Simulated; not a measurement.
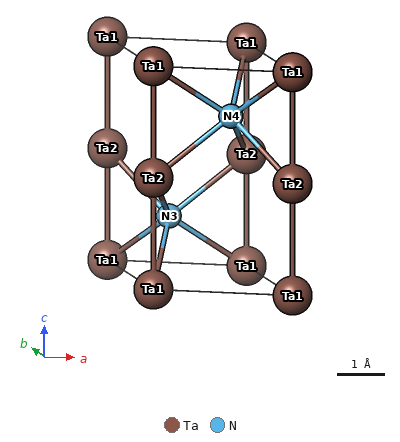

Figure 1. The input geometry (ball-and-stick view of the cell of the calculation, seen slightly off an axis; atoms are numbered from 1 in the order of the input). Near neighbours in the crystal (not all of them lie inside the picture): Ta has 6 N at 2.15 Å and 2 Ta at 2.46 Å; N has 6 Ta at 2.15 Å.

# TaN: single-point calculation

- system: TaN (P6₃/mmc, 4 atoms in the cell)
- method: DFT PBE, scalar-relativistic, plane waves, PAW, no spin polarisation

The structure derives from an entry of the Crystallography Open Database. Figures and captions count atoms from 1; the log counts them from 0 in places.

Input file
```yaml
crystal:
  lattice:
    - [3.048, 0.0, 0.0]
    - [-1.524, 2.6396454307, 0.0]
    - [0.0, 0.0, 4.918]
  atoms:
    - { symbol: Ta, position: [0.0, 0.0, 0.0] }
    - { symbol: Ta, position: [0.0, 0.0, 0.5] }
    - { symbol: "N", position: [0.3333333333, 0.6666666667, 0.25] }
    - { symbol: "N", position: [0.6666666667, 0.3333333333, 0.75] }
basis:
  ecutwfc: 500
  fft_grid_basis: typed
kpoints:
  mp_grid: { grid: [12, 12, 6] }
hamiltonian:
  xc: pbe
  pseudopotentials: { kind: paw }
scf:
  occupations: { method: gaussian, width: 0.05 }
  n_extra_bands: 6
output:
  forces: true
  stress: false
  eigenvalues: true
  bader: false
  write_density: false
  volumetric_format: npy
  band_densities:
    - { e_range: [-0.25, 0.25] }
    - { e_range: [-1.2, 0.0] }
    - { e_range: [0.0, 1.2] }
    - { e_range: [-10.39, -6.91] }
    - { e_range: [-6.91, -3.46] }
    - { e_range: [-19.04, -15.61] }
  dos:
    e_range: [-30, 8]
    de: 0.02
    method: { smearing: { sigma: 0.03, scheme: gaussian } }
    projected: { site_lists: { "N": ["N"], Ta: [Ta] } }
checkpoint:
  read: start.run
  write: ck
  compress: false
  write_wavefunctions: false
  write_every: 100000
```

Hardware: 2 threads of Arm Neoverse N1, 98 GiB of memory available, shared host.

Launched with:
```bash
dft run input.yaml --threads 2 --pin off --max-ram 4096MiB --backend cpu --events-out ev --progress --plain --runs-dir out
```

Log
```
scf.n_extra_bands = 6 over 18 filled bands (N_el = 36.0): the run solves 24 bands
Engine: dft, aarch64-unknown-linux-gnu
Pseudopotentials: kind: paw
Pseudopotential: Ta, paw, valence charge 13, recommended cutoff 420 eV (normal), Ta.paw
Pseudopotential: N, paw, valence charge 5, recommended cutoff 420 eV (normal), N.paw
Functional definition: PBE
  parameter kappa = 0.804
  parameter beta = 0.06672455060314922
  exchange = pbe_x(kappa = kappa, mu = beta*pi^2/3)
  correlation = pbe_c(beta = beta)
Crystal: 4 atoms, lattice volume = 39.568 Å³
Basis set: ecut = 500 eV, 1001 PW (Γ), exchange–correlation on 48×48×72 points (8 copies of the dense FFT grid, shifted against one another)
Bands: 24, of which v1, the nominal top of the filled ones, is band 18 counted from 1 (17 counted from 0)
Symmetry: 24 space group operations
Space group: P63/mmc (ITA 194), of the structure as read, at distance tolerance 3.4e-5 Å
k-points: 76 of 864
Non-local potential: Ta, projectors of the file, l = 0: 3, l = 1: 2, l = 2: 2, l = 3: 1
Non-local potential: N, projectors of the file, l = 0: 2, l = 1: 2, l = 2: 1
PAW form: soft (Blöchl's): semilocal exchange-correlation on the pseudo side does not see the compensation charge
PAW one-centre angular grid: Ta, 590 points (default); XC on 64 Gauss nodes
PAW one-centre angular grid: N, 110 points (default); XC on 64 Gauss nodes
Initial density: read from a saved state, or passed on in memory by an earlier SCF of this step, an earlier step, the calling program or the single point that the run made first
Stability of the state it starts from, as read at its close in the unpolarized treatment: not read negative (Ritz values of 1 − χ₀K, real part plus size of imaginary part, from 1.0 to 1.2, by its mixing steps under the symmetry group of the SCF that read it)
Initial wavefunctions: pseudopotential atomic-orbital guess
Functional: x = pbe(κ = 0.804, μ = 0.2195149727645171), c = pbe(β = 0.06672455060314922)
iter 1 solved again at ethr=2.12e-8 eV; its pass at ethr=3.10e-3 eV (dr2=7.63e-6 eV) is discarded
SCF iter   1: F=—  HF=-20633.503959 eV  |F-HF|=—  |Δ(HF+E_count)|=         —  Δρ=2.37e-6  dr2=1.49e-9  ethr=2.12e-8  ⟨swp⟩=3.9  Hψ=13665  notcnv=0
preconditioner: auto → Kerker (q_TF=auto, 2.686 Å⁻¹)  [metal: Δε(μ)=0.004 eV  Ē_g=10.983 eV  σ=0.050 eV  W_gap=0.05  n_scr=10 (ndim 8)  ℏωp=26.4 eV  f_vac=0.000  D(μ)=3.45/eV (n_scr^D=36)]
SCF iter   2: F=-20633.503959 eV  HF=-20633.503959 eV  |F-HF|=4.00e-11  |Δ(HF+E_count)|=   9.07e-9  Δρ=1.60e-6  dr2=7.64e-10  ethr=4.15e-12  ⟨swp⟩=6.3  Hψ=7102  notcnv=0
SCF 1 converged in 2 iterations: F = -20633.503959 eV  dr2 = 7.64e-10
  greatest PAW one-centre occupation: 0.999 electrons in one spin orbital (limit 2), on the Ta atom at site 0 (counted from 0), in its partial waves of l = 0
NSCF: frozen V_eff on 19 k-points
SCF converged after 2 iterations
Free energy (F): -20633.503959 eV
Harris-Foulkes:  -20633.503959 eV  (|F-HF|=4.00e-11)
Internal energy: -20633.499649 eV  (E = F + TS)
E sigma→0 (E₀):  -20633.501804 eV
Entropy (-TS):   -0.004310 eV (-1.078 meV/atom)
Fermi energy:    22.991957 eV
--- Per-component energies (eV) ---
  E_band       = -32.974309
  E_kinetic    = 1021.643619
  E_local      = -1150.257958  (includes V_loc(G=0)·N_el)
  E_nonlocal   = 125.475901
  E_hartree    = 405.904098
  E_xc         = -565.343261
  E_vxc        = -571.970053  (∫ρ·V_xc dr)
  E_paw        = -17052.295667  (= ΣΔE_a)
  E_vpaw       = -269.673756  (= ΣTr[D̂ρ^β])
  E_aug_tail   = 0.000238  (compensation charges beyond the density's cutoff)
  E_ewald      = -3418.626619
  E_smearing   = -0.004310  (= −TS)
  E_closure    = 0.000000  (closes the sum)
  Σ components = -20633.503959   (vs F -20633.503959, Δ=0.00e0)
--- Forces (eV/Å), atoms counted from 1 ---
  atom   1  Ta     0.00000000    -0.00000000     0.00000000
  atom   2  Ta    -0.00000000    -0.00000000     0.00000000
  atom   3  N      0.00000000    -0.00000000    -0.00000000
  atom   4  N      0.00000000     0.00000000     0.00000000
  max |Σ_I F_I| component: 1.11e-16 eV/Å
--- Band table (eV; the first three rows and the last of 76) ---
  k-point 0: bands = ["-45.9040", "-45.5986", "-14.1984", "-12.3371", "-12.3371", "-11.9618", "-11.9618", "-11.1472", "3.9825", "7.3525", "12.8319", "15.0629", "15.0629", "17.6842", "19.3092", "19.3092", "19.3286", "21.1111", "21.1111", "22.3445", "22.3445", "25.7527", "27.2958", "28.0160"]
  k-point 1: bands = ["-45.8839", "-45.6194", "-14.0237", "-12.3130", "-12.3130", "-11.9880", "-11.9880", "-11.3912", "4.1811", "7.0332", "13.2584", "15.2408", "15.2408", "17.6355", "18.6957", "18.6957", "19.4710", "21.3456", "21.3456", "22.9541", "22.9541", "26.2179", "27.0777", "27.4207"]
  k-point 2: bands = ["-45.8287", "-45.6760", "-13.5295", "-12.2464", "-12.2464", "-12.0588", "-12.0588", "-12.0207", "4.7173", "6.3001", "14.2983", "15.7581", "15.7581", "16.8487", "17.6006", "17.6006", "20.7327", "22.0191", "22.0191", "23.5939", "23.5939", "25.5218", "26.7892", "26.7892"]
  k-point 75: bands = ["-45.6946", "-45.6946", "-12.7447", "-12.7447", "-12.7028", "-12.7028", "-12.6023", "-12.6023", "6.2976", "6.2976", "14.5819", "14.5819", "16.0872", "16.0872", "16.8154", "16.8154", "22.5349", "22.5349", "24.2632", "24.2632", "25.4861", "25.4861", "27.9558", "27.9558"]
--- Band densities, each state counted as filled ---
  window                                       electrons  max residual (eV)  cut levels
  e_range: [-0.25, 0.25]                        0.914352             3.5e-4           0
  e_range: [-1.2, 0]                            1.740741             3.0e-6           0
  e_range: [0, 1.2]                             2.668981             3.9e-4           0
  e_range: [-10.39, -6.91]                      6.222222             2.1e-6           0
  e_range: [-6.91, -3.46]                       6.430556             2.3e-6           0
  e_range: [-19.04, -15.61]                     4.000000             2.4e-6           0
```

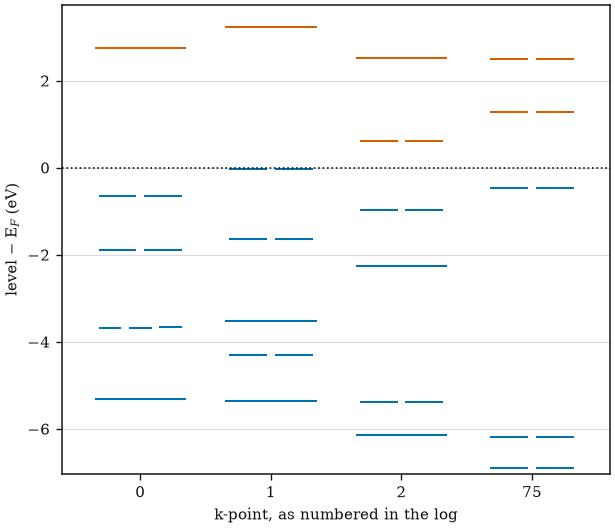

Figure 2. Kohn–Sham levels near the Fermi level (dotted) at the few k-points that the log prints; levels within 0.02 eV of each other stand side by side. The system is metallic on the full mesh.

Summary

| quantity | value |
| --- | --- |
| outcome | converged |
| space group (tolerance 0.01 Å) | P6₃/mmc (194) |
| electrons treated | 36 |
| free energy | −20633.5040 eV |
| Fermi energy | 22.992 eV |
| gap on the k-point mesh | none (metallic) |
| largest force (length of the vector) | under 0.001 eV/Å |
| wall time | 5 s (CPU time 8.8 s) |
| peak memory | 0.35 GiB |

Spin–orbit coupling is left out, which matters for Ta.
